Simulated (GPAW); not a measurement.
# Paramagnetic NMR shifts of CsYMnSe₃ against temperature

CsYMnSe₃ in the orthorhombic space group Cmcm. Each Mn ion has spin 5/2; the little of its spin density that sits at the other nuclei shifts their NMR lines. That density was computed in GPAW with revPBE (U = 3.9 eV on Mn), relaxed atoms and all moments parallel, and scaled down to the polarisation that a field gives above the ordering temperature, as S(S + 1)/(T − θ), with θ set to zero, which leaves the size of the shifts rough.

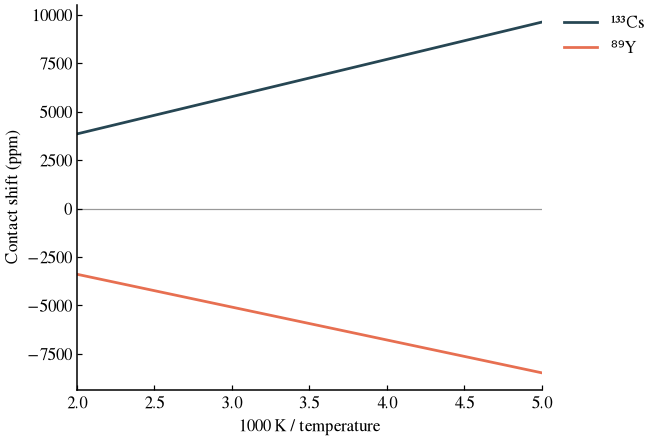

Of the nuclei drawn, Cs shifts most, from 8740 ppm at 220 K to 4010 ppm at 480 K. Against 1/T the curves are straight lines through the origin, as θ = 0 makes them obey Curie's law; couplings between the moments would shift them. Se is not drawn. Where the shift is negative, as on Y, the spin density at the nucleus points against the moments. Ordinary chemical shifts hardly change with temperature, so such a plot tells the two apart. Orbital shifts and those from an anisotropic g aren't included. The run says nothing on whether this crystal structure is the stable one.

Run time: 6.2 min on 4 MPI ranks of Arm Neoverse V1, shared host (GPAW, SCF, revPBE+U, spin-polarised, CsYMnSe3, 12 atoms, k-mesh 5×5×2, cutoff 500 eV).
